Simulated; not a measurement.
## Energy of TiRh along an even scaling of the cell

System: TiRh (P4/mmm, 2 atoms in the cell).
Method: Kohn-Sham DFT of a periodic cell, PBEsol, built-in PAW, no spin polarisation.

The 5 runs differ only in the geometry, by an even scaling of the cell at fixed fractional positions. The structure derives from an entry of the Crystallography Open Database.

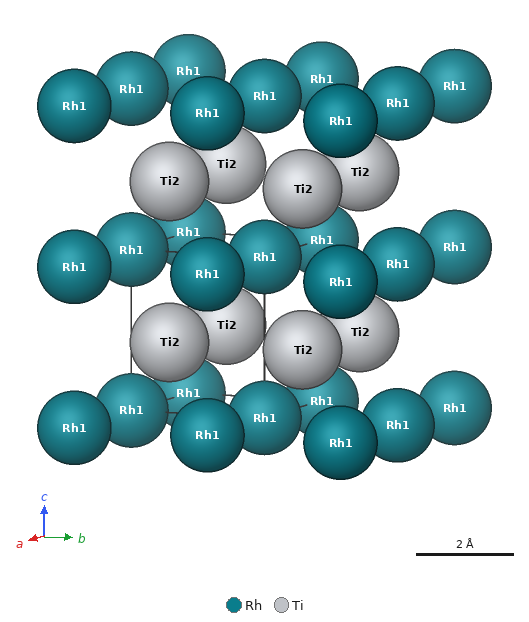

Figure 1. The structure of run 3 (spheres-only view of the cell of the calculation, repeated 2 × 2 × 2, seen slightly off an axis; atoms are numbered from 1 in the order of the input).

**Input of run 3**
```yaml
crystal:
  lattice:
    - [3.0077886562, 0.0, 0.0]
    - [0.0, 3.0077886562, 0.0]
    - [0.0, 0.0, 3.372186077]
  atoms:
    - { symbol: Rh, position: [0.0, 0.0, 0.0] }
    - { symbol: Ti, position: [0.5, 0.5, 0.5] }
hamiltonian:
  xc: pbesol
  pseudopotentials: { kind: paw }
kpoints:
  mp_grid: { grid: [9, 9, 8] }
scf:
  occupations: { method: fermi_dirac, width: 0.05 }
output:
  forces: true
  stress: true
  eigenvalues: true
```

Command:
```bash
dft run input.yaml --threads 2 --pin off --max-ram 5632MiB --backend cpu --events-out ev --progress --plain --runs-dir out
```

Run 2 differs from it as follows:
```diff
-    - [3.0077886562, 0.0, 0.0]
-    - [0.0, 3.0077886562, 0.0]
-    - [0.0, 0.0, 3.372186077]
+    - [2.9679457045, 0.0, 0.0]
+    - [0.0, 2.9679457045, 0.0]
+    - [0.0, 0.0, 3.3275161011]
```

**Results, with one run withheld**

| run | volume per atom (Å³) | free energy per atom, from the lowest run given (meV) | pressure (GPa) |
| --- | --- | --- | --- |
| 1 | 14.356 | 0.00 | 1.31 |
| 2 | 14.656 | ? | ? |
| 3 | 15.254 | 26.41 | −10.10 |
| 4 | 15.553 | 48.15 | −13.13 |
| 5 | 15.852 | 75.24 | −15.83 |

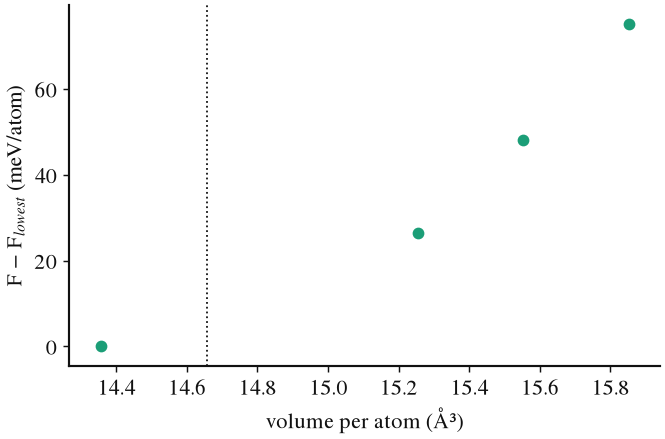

Figure 2. Free energy per atom of the runs given; the dotted line marks run 2.

Fit the runs given and predict run 2.

A quadratic polynomial in V^(−2/3) (the Birch–Murnaghan form), fitted to the 4 runs given, misses them by at most 0.02 meV per atom. With x = V^(−2/3) − 0.16271 Å⁻², it reads F = 25.319 − 8667.1 x + 7.3226e+05 x² (meV per atom). At run 2 it gives 1.67 meV per atom, and the run itself gives 1.58. The slope of the fit gives a pressure −dF/dV of −2.94 GPa there, and the run prints −2.93 GPa. The fit has its minimum at 14.441 Å³ per atom, where V d²F/dV² gives 205 GPa. Cell shape and fractional positions are held, so this is the stiffness under even scaling; the relaxed bulk modulus wasn't computed.

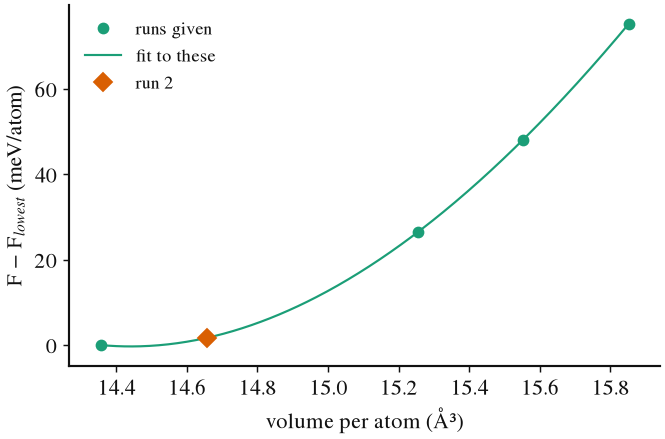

Figure 3. The fit and the withheld run.

**Output, shortened to warnings, some set-up lines, iterations and results (run 2)**
```
Basis set: ecut = 420 eV, 559 PW (Γ), exchange–correlation on 40×40×48 points (8 copies of the dense FFT grid, shifted against one another)
Symmetry: 16 space group operations
k-points: 75 of 648
Initial density: superposition of atomic densities (neutral atoms: chi_scale 0, normalization atom), corrected by the library's trained network
[...]
SCF iter   1: F=—  HF=-8814.146973 eV  |F-HF|=—  |Δ(HF+E_count)|=         —  Δρ=1.05e-2  dr2=3.34e-2  ethr=1.77e-3  ⟨swp⟩=4.2  Hψ=5602  notcnv=0
SCF iter   2: F=—  HF=-8814.142058 eV  |F-HF|=—  |Δ(HF+E_count)|=   4.92e-3  Δρ=5.17e-3  dr2=9.56e-3  ethr=1.15e-4  ⟨swp⟩=2.0  Hψ=2306  notcnv=0
SCF iter   3: F=—  HF=-8814.140303 eV  |F-HF|=—  |Δ(HF+E_count)|=   1.75e-3  Δρ=7.23e-4  dr2=2.17e-4  ethr=3.30e-5  ⟨swp⟩=2.0  Hψ=2185  notcnv=0
SCF iter   4: F=—  HF=-8814.140292 eV  |F-HF|=—  |Δ(HF+E_count)|=   1.11e-5  Δρ=1.10e-4  dr2=2.49e-6  ethr=7.48e-7  ⟨swp⟩=1.3  Hψ=1446  notcnv=0
SCF iter   5: F=—  HF=-8814.140275 eV  |F-HF|=—  |Δ(HF+E_count)|=   1.69e-5  Δρ=2.60e-5  dr2=8.98e-8  ethr=8.59e-9  ⟨swp⟩=2.7  Hψ=2536  notcnv=0
SCF iter   6: F=-8814.140275 eV  HF=-8814.140275 eV  |F-HF|=9.86e-10  |Δ(HF+E_count)|=   3.05e-8  Δρ=3.40e-6  dr2=1.87e-9  ethr=3.10e-10  ⟨swp⟩=2.5  Hψ=5153  notcnv=0
SCF 1 converged in 6 iterations: F = -8814.140275 eV  dr2 = 1.87e-9
SCF converged after 6 iterations
Free energy (F): -8814.140275 eV
Harris-Foulkes:  -8814.140275 eV  (|F-HF|=9.86e-10)
Internal energy: -8814.119913 eV  (E = F + TS)
E sigma→0 (E₀):  -8814.130094 eV
Entropy (-TS):   -0.020362 eV (-10.181 meV/atom)
Fermi energy:    18.767502 eV
--- Per-component energies (eV) ---
  E_band       = -250.517096
  E_kinetic    = 846.870786
  E_local      = -2440.354509  (includes V_loc(G=0)·N_el)
  E_nonlocal   = 364.533822
  E_hartree    = 910.512819
  E_xc         = -318.493134
  E_vxc        = -401.039482  (∫ρ·V_xc dr)
  E_paw        = -4545.892820  (= ΣΔE_a)
  E_vpaw       = -441.555237  (= ΣTr[D̂ρ^β])
  E_aug_tail   = 0.000906  (compensation charges beyond the density's cutoff)
  E_ewald      = -3631.713367
  E_core_change = 0.415584  (= ΣΔE_core)
  E_smearing   = -0.020362  (= −TS)
  E_closure    = 0.000000  (closes the sum)
  Σ components = -8814.140275   (vs F -8814.140275, Δ=0.00e0)
--- Forces (eV/Å), atoms counted from 1 ---
  atom   1  Rh    -0.00000000     0.00000000     0.00000000
  atom   2  Ti     0.00000000     0.00000000     0.00000000
  max |Σ_I F_I| component: 6.71e-30 eV/Å
--- Stress (GPa, compression-positive) ---
       -3.961887       0.000000       0.000000
        0.000000      -3.961887       0.000000
        0.000000       0.000000      -0.853980
  P = ⅓ Tr σ = -2.9259 GPa (-29.259 kbar)
```

Cost: 5 timed runs behind this (PBEsol single point; inputs of 2 atoms) took 1.1 to 1.6 s of wall time each (median 1.3 s), on 2 threads of AMD EPYC 7R13 (Zen 3). The hosts were shared, so the times are rough. The program was a development build.
